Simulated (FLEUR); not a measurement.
## HoHg: which magnetic order is lowest

Aim: find out whether HoHg carries moments, and which collinear order costs least.

Program: FLEUR MaX-R8.1. Level of theory: PBE with U = 6 eV on Ho f; all-electron FLAPW, Dirac cores, scalar-relativistic bands. Results are calculated unless marked as measured.

## (1) Starting point

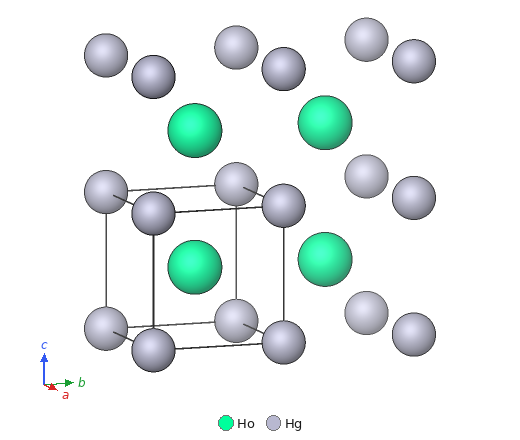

Start, viewed slightly off an axis; holmium green, mercury light grey. 1×2×2 cells are drawn. Some periodic images of atoms are drawn too.

## (2) Run 1 (ferro +)

The parallel start is the test of whether parallel moments hold. The U counters the self-interaction that shrinks the moments of a localised shell.

The file n_mmp_mat seeds the f occupations with whole cubic orbitals by Hund's first rule, so that the U acts from the first pass. inpgen writes inp.xml from crystal.txt; cutoffs, mixing, functional, smearing and local orbitals are then set in the file. The k list default-1 (kpts.xml, not shown) is a Γ-centred 6×6×6 mesh; where the ranks do not divide the number of points, some are split in two of half the weight.

inp.xml reads:

```
<?xml version="1.0" encoding="UTF-8" standalone="no"?>
<fleurInput fleurInputVersion="0.39">
   <comment>
      HoHg
   </comment>
   <calculationSetup>
      <cutoffs Kmax="3.6" Gmax="10.8" GmaxXC="10.8" numbands="0"/>
      <scfLoop itmax="130" minDistance="0.0001" maxIterBroyd="15" imix="Anderson" alpha="0.05" precondParam="0.0" spinf="2.0" sdNocoIR="T"/>
      <coreElectrons ctail="T" frcor="F" kcrel="0" coretail_lmax="0"/>
      <xcFunctional name="pbe" relativisticCorrections="F"/>
      <magnetism jspins="2"/>
      <soc l_soc="F" theta="0.0" phi="0.0" spav="F"/>
      <expertModes spex="0" secvar="F"/>
      <geometryOptimization l_f="F" forcealpha="1.0" forcemix="BFGS" epsdisp="0.00001" epsforce="0.00001"/>
      <ldaU l_linMix="F" mixParam="0.05" spinf="1.0"/>
   </calculationSetup>
   <cell>
      <bzIntegration valenceElectrons="39.0" mode="hist" fermiSmearingEnergy="0.00293995">
         <kPointListSelection listName="default-1"/>
         <xi:include xmlns:xi="http://www.w3.org/2001/XInclude" href="kpts.xml"> </xi:include>
      </bzIntegration>
      <xi:include xmlns:xi="http://www.w3.org/2001/XInclude" href="sym.xml"> </xi:include>
      <bulkLattice scale="1.0">
         <bravaisMatrix>
            <row-1>    6.8899414502915990     0.0000000000000000     0.0000000000000000</row-1>
            <row-2>    0.0000000000000000     6.8899414502915990     0.0000000000000000</row-2>
            <row-3>    0.0000000000000000     0.0000000000000000     6.8899414502915990</row-3>
         </bravaisMatrix>
      </bulkLattice>
   </cell>
   <atomSpecies>
      <species name="Holmium (H4.001" element="Ho" atomicNumber="67">
         <mtSphere radius="2.8" gridPoints="925" logIncrement="0.014"/>
         <atomicCutoffs lmax="10" lnonsphr="8"/>
         <electronConfig flipSpins="F">
            <coreConfig>(1s1/2) (2s1/2) (2p1/2) (2p3/2) (3s1/2) (3p1/2) (3p3/2) (4s1/2) (3d3/2) (3d5/2) (4p1/2) (4p3/2) (4d3/2) (4d5/2)</coreConfig>
            <valenceConfig>(5s1/2) (5p1/2) (5p3/2) (6s1/2) (4f5/2) (4f7/2)</valenceConfig>
            <stateOccupation state="(4f5/2)" spinUp="3.0" spinDown="1.7142857142857"/>
            <stateOccupation state="(4f7/2)" spinUp="4.0" spinDown="2.2857142857143"/>
         </electronConfig>
         <energyParameters s="6" p="6" d="5" f="4"/>
         <ldaU l="3" U="6.0" J="0.0" l_amf="F"/>
         <lo type="SCLO" l="0" n="5" eDeriv="0"/>
         <lo type="SCLO" l="1" n="5" eDeriv="0"/>
      </species>
      <species name="Mercury (Hg)" element="Hg" atomicNumber="80">
         <mtSphere radius="2.8" gridPoints="925" logIncrement="0.015"/>
         <atomicCutoffs lmax="10" lnonsphr="8"/>
         <electronConfig flipSpins="F">
            <coreConfig>(1s1/2) (2s1/2) (2p1/2) (2p3/2) (3s1/2) (3p1/2) (3p3/2) (4s1/2) (3d3/2) (3d5/2) (4p1/2) (4p3/2) (5s1/2) (4d3/2) (4d5/2) (4f5/2) (4f7/2)</coreConfig>
            <valenceConfig>(5p1/2) (5p3/2) (6s1/2) (5d3/2) (5d5/2)</valenceConfig>
         </electronConfig>
         <energyParameters s="6" p="6" d="5" f="5"/>
         <lo type="SCLO" l="1" n="5" eDeriv="0"/>
      </species>
   </atomSpecies>
   <atomGroups>
      <atomGroup species="Holmium (H4.001">
         <relPos label="                   1">1.000/2.000 1.000/2.000 1.000/2.000</relPos>
         <force calculate="T" relaxXYZ="TTT"/>
      </atomGroup>
      <atomGroup species="Mercury (Hg)">
         <relPos label="                   2">.0000000000 .0000000000 .0000000000</relPos>
         <force calculate="T" relaxXYZ="TTT"/>
      </atomGroup>
   </atomGroups>
   <output dos="F" band="F" slice="F">
      <bandDOS minEnergy="-.5*Htr" maxEnergy="0.5*Htr" sigma="0.015" storeEVData="T"/>
      <plotting iplot="0" polar="F">
         <plot TwoD="T" vec1="  1.0  0.0  0.0" vec2="  0.0  1.0  0.0" vec3="  0.0  0.0  1.0" zero="  0.0  0.0  0.0" file="plot"/>
      </plotting>
      <moessbauerParams electricFieldGradient="F" isomerShift="F" coreHyperfine="F" valenceHyperfine="F"/>
   </output>
</fleurInput>
```

crystal.txt reads:

```
HoHg
&input film=F cartesian=F /
3.64600000000  0.00000000000  0.00000000000
0.00000000000  3.64600000000  0.00000000000
0.00000000000  0.00000000000  3.64600000000
1.8897261246
1.0 1.0 1.0

2
67 0.50000000000  0.50000000000  0.50000000000 : 4.001
80 0.00000000000  0.00000000000  0.00000000000

&kpt div1=6 div2=6 div3=6 gamma=T /
```

Command:

```bash
OMP_NUM_THREADS=1 inpgen -f crystal.txt > inpgen.log  # inp.xml is then edited as shown
OMP_NUM_THREADS=1 mpirun -n 4 fleur_MPI > fleur.log
```

The program printed:

```text
Welcome to FLEUR        (www.flapw.de)
      MaX-Release 8.1          (www.max-centre.eu)

 ========== k-point set info ==========
 Selected k-point list: default-1
 k-point list type: mesh
 6 x 6 x 6
 Number of k points: 20

 ------------Calculation Setup---------------------------
 Number of MPI-tasks      :            4
 Number of PE/node        :            4
 Number of OMP-threads    :            1
 k-points in parallel     :            4
 pe's per k-point         :            1
 No of k-point loops      :            5
 Eigenvalue solver        :       lapack
 Number of basis functions:          292
 Approximate size of matrices (H+S) per k-point:         0.001 GB
 --------------------------------------------------------
 Iteration:     1   Distance:      50.59131276 me/bohr^3
 Iteration:     2   Distance:      47.01386900 me/bohr^3
 Iteration:     3   Distance:      31.60940573 me/bohr^3
 Iteration:     4   Distance:      36.22078139 me/bohr^3
 Iteration:     5   Distance:      33.78518434 me/bohr^3
 Iteration:     6   Distance:       7.00146444 me/bohr^3
 Iteration:     7   Distance:       7.39656183 me/bohr^3
 Iteration:     8   Distance:       5.65391687 me/bohr^3
 Iteration:     9   Distance:       4.96188015 me/bohr^3
 Iteration:    10   Distance:       3.34119912 me/bohr^3
 Iteration:    11   Distance:       2.91632109 me/bohr^3
 Iteration:    12   Distance:       1.82124006 me/bohr^3
 Iteration:    13   Distance:       1.39367019 me/bohr^3
 Iteration:    14   Distance:       0.99809170 me/bohr^3
 Iteration:    15   Distance:       1.00534151 me/bohr^3
 Iteration:    16   Distance:       0.97478437 me/bohr^3
 Iteration:    17   Distance:       0.73047710 me/bohr^3
 Iteration:    18   Distance:       0.48831791 me/bohr^3
 Iteration:    19   Distance:       0.61629258 me/bohr^3
 Iteration:    20   Distance:       0.23243902 me/bohr^3
 Iteration:    21   Distance:       0.28200401 me/bohr^3
 Iteration:    22   Distance:       0.10688801 me/bohr^3
 Iteration:    23   Distance:       0.03468871 me/bohr^3
 Iteration:    24   Distance:       0.03462511 me/bohr^3
 Iteration:    25   Distance:       0.00261700 me/bohr^3
 Iteration:    26   Distance:       0.00251905 me/bohr^3
 Iteration:    27   Distance:       0.00378117 me/bohr^3
 Iteration:    28   Distance:       0.00028748 me/bohr^3
 Iteration:    29   Distance:       0.00003133 me/bohr^3

 ********************************************************************
 Run finished successfully
 Stop message:
   all done
 ********************************************************************

--- out.xml (last complete iteration) ---
<iteration numberForCurrentRun="   29" overallNumber="   29">
         [... left out ...]
         <bandgap value="0.0286418122" units="eV"/>
         <sumValenceSingleParticleEnergies value="-13.1322549224" units="Htr"/>
         <FermiEnergy value="0.4171963352" units="Htr"/>
         <valenceDensity>
            <mtCharges spin="1">
               <mtCharge atomType="1" total="11.6613612" s="1.1192119" p="3.0362353" d="0.5182154" f="6.9847493"/>
               <mtCharge atomType="2" total="8.5973902" s="0.5120462" p="3.3401830" d="4.7349628" f="0.0078244"/>
            </mtCharges>
            <mtCharges spin="2">
               <mtCharge atomType="1" total="7.4361781" s="1.1112138" p="3.0104730" d="0.3064030" f="3.0052561"/>
               <mtCharge atomType="2" total="8.5741429" s="0.5235365" p="3.3225407" d="4.7221898" f="0.0041834"/>
            </mtCharges>
            <spinDependentCharge spin="1" total="21.7141279" interstitial="1.4553764" mtSpheres="20.2587514"/>
            <spinDependentCharge spin="2" total="17.2858721" interstitial="1.2755512" mtSpheres="16.0103210"/>
            <totalCharge value="39.0000000000"/>
         </valenceDensity>
         [... left out ...]
         <allElectronCharges>
            <spinDependentCharge spin="1" total="75.7141278" interstitial="1.4554118" mtSpheres="74.2587160"/>
            <spinDependentCharge spin="2" total="71.2858721" interstitial="1.2755868" mtSpheres="70.0102853"/>
            <totalCharge value="146.9999999846"/>
         </allElectronCharges>
         <magneticMomentsInMTSpheres units="muBohr">
            <globalMagMoment atomType="1" vec="0.00000   0.00000   4.22518"/>
            <localMagMoment atomType="1" vec="0.00000   0.00000   4.22518"/>
            <globalMagMoment atomType="2" vec="0.00000   0.00000   0.02325"/>
            <localMagMoment atomType="2" vec="0.00000   0.00000   0.02325"/>
         </magneticMomentsInMTSpheres>
         <moessbauerParams unitsHFF="kG" unitsIS="e/bohr^3" unitsEFG="Htr/bohr^2">
         </moessbauerParams>
         <totalEnergy value="   -32290.3400056819" units="Htr">
            <sumOfEigenvalues value="   -19854.0643008801">
               <coreElectrons value="-19840.9320459577"/>
               <valenceElectrons value="-13.1322549224"/>
            </sumOfEigenvalues>
            <densityCoulombPotentialIntegral value="-55594.2028566421"/>
            <densityEffectivePotentialIntegral value="-56438.7132539323"/>
            <chargeDenXCDenIntegral value="-645.5400589127"/>
            <FockExchangeEnergyValence value="0.0000000000"/>
            <FockExchangeEnergyCore value="0.0000000000"/>
            <atomTypeDependentContributions atomType="1">
               <electronNucleiInteractionDifferentMTs value="15574.7248807295"/>
               <MadelungTerm value="-34.6382454344"/>
            </atomTypeDependentContributions>
            <atomTypeDependentContributions atomType="2">
               <electronNucleiInteractionDifferentMTs value="24794.8800478668"/>
               <MadelungTerm value="-29.2012514106"/>
            </atomTypeDependentContributions>
            <dftUCorrection value="-1.0969539410"/>
            <tkbTimesEntropy value="0.0013501850"/>
            <freeEnergy value="-32290.3413558669"/>
            <extrapolationTo0K value="-32290.3406807744"/>
         </totalEnergy>
         <ldaUDensityMatrix>
            <densityMatrixFor spin="1" atomType="1" uIndex="1" l="3" U="6.00000000" J="0.00000000">
               (+0.99759,+0.00000) (+0.00000,+0.00000) (+0.00000,+0.00000) (+0.00000,+0.00000) (-0.00025,+0.00000) (+0.00000,+0.00000) (+0.00000,+0.00000)
               (+0.00000,+0.00000) (+0.99837,+0.00000) (+0.00000,+0.00000) (+0.00000,+0.00000) (+0.00000,+0.00000) (-0.00045,+0.00000) (+0.00000,+0.00000)
               (+0.00000,+0.00000) (+0.00000,+0.00000) (+0.99772,+0.00000) (+0.00000,+0.00000) (+0.00000,+0.00000) (+0.00000,+0.00000) (-0.00025,+0.00000)
               (+0.00000,+0.00000) (+0.00000,+0.00000) (+0.00000,+0.00000) (+0.99739,+0.00000) (+0.00000,+0.00000) (+0.00000,+0.00000) (+0.00000,+0.00000)
               (-0.00025,+0.00000) (+0.00000,+0.00000) (+0.00000,+0.00000) (+0.00000,+0.00000) (+0.99772,+0.00000) (+0.00000,+0.00000) (+0.00000,+0.00000)
               (+0.00000,+0.00000) (-0.00045,+0.00000) (+0.00000,+0.00000) (+0.00000,+0.00000) (+0.00000,+0.00000) (+0.99837,+0.00000) (+0.00000,+0.00000)
               (+0.00000,+0.00000) (+0.00000,+0.00000) (-0.00025,+0.00000) (+0.00000,+0.00000) (+0.00000,+0.00000) (+0.00000,+0.00000) (+0.99759,+0.00000)
            </densityMatrixFor>
            <densityMatrixFor spin="2" atomType="1" uIndex="1" l="3" U="6.00000000" J="0.00000000">
               (+0.37583,+0.00000) (+0.00000,+0.00000) (+0.00000,+0.00000) (+0.00000,+0.00000) (-0.48093,+0.00000) (+0.00000,+0.00000) (+0.00000,+0.00000)
               (+0.00000,+0.00000) (+0.50096,+0.00000) (+0.00000,+0.00000) (+0.00000,+0.00000) (+0.00000,+0.00000) (+0.49575,+0.00000) (+0.00000,+0.00000)
               (+0.00000,+0.00000) (+0.00000,+0.00000) (+0.62418,+0.00000) (+0.00000,+0.00000) (+0.00000,+0.00000) (+0.00000,+0.00000) (-0.48093,+0.00000)
               (+0.00000,+0.00000) (+0.00000,+0.00000) (+0.00000,+0.00000) (+0.00331,+0.00000) (+0.00000,+0.00000) (+0.00000,+0.00000) (+0.00000,+0.00000)
               (-0.48093,+0.00000) (+0.00000,+0.00000) (+0.00000,+0.00000) (+0.00000,+0.00000) (+0.62418,+0.00000) (+0.00000,+0.00000) (+0.00000,+0.00000)
               (+0.00000,+0.00000) (+0.49575,+0.00000) (+0.00000,+0.00000) (+0.00000,+0.00000) (+0.00000,+0.00000) (+0.50096,+0.00000) (+0.00000,+0.00000)
               (+0.00000,+0.00000) (+0.00000,+0.00000) (-0.48093,+0.00000) (+0.00000,+0.00000) (+0.00000,+0.00000) (+0.00000,+0.00000) (+0.37583,+0.00000)
            </densityMatrixFor>
         </ldaUDensityMatrix>
         <ldaUDensityMatrixConvergence>
            <distance spin="1" distance="0.000000"/>
            <distance spin="2" distance="0.000001"/>
         </ldaUDensityMatrixConvergence>
         <densityConvergence units="me/bohr^3">
            <chargeDensity spin="1" distance="0.0000164271"/>
            <chargeDensity spin="2" distance="0.0000194584"/>
            <overallChargeDensity distance="0.0000313257"/>
            <spinDensity distance="0.0000177667"/>
         </densityConvergence>
      </iteration>
```

Elapsed: 18 s, on 4 MPI ranks of Arm Neoverse V2, shared host; peak memory 0.24 GiB; 73 s of CPU time.

Spin moment in the muffin-tin sphere by atom:

```
atom  spin moment in the muffin-tin sphere (μB)
 Ho1                                       4.23
 Hg2                                       0.02
```

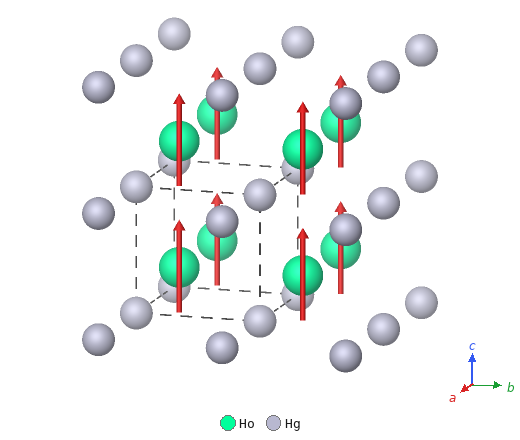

Spin moment in the muffin-tin sphere as arrows, the longest 4.23 μB. Up and down stand for the sign. Arrows give size and sign along the axis of quantisation, drawn up and down the page. 2×2×2 cells are drawn. Some periodic images of atoms are drawn too.

Read from the output:

* free energy: -878664.9506 eV
* program's band gap on this mesh (in a metal only a level spacing): 0.02864 eV
* magnetization: 4.428 μB
* final state: ferromagnetic

After 29 cycles the largest moment stands at 4.23 μB.

[end of part 1 of 3]

[Logs and program files are shortened in this print: banners, set-up blocks, solver, clock and traceback lines can be left out without a mark of their own.]

[Logs are printed without paths, hosts, clocks, repeated set-up lines and the standing remarks that a program may print on its own settings, such as how far it seeks lower states.]

[Hosts, paths, dates, database ids (printed as entryN), source tags and the programs' standing remarks are cut or masked in the printed files.]

[Where a cell is said to come from a database of computed structures, the database is the Materials Project.]
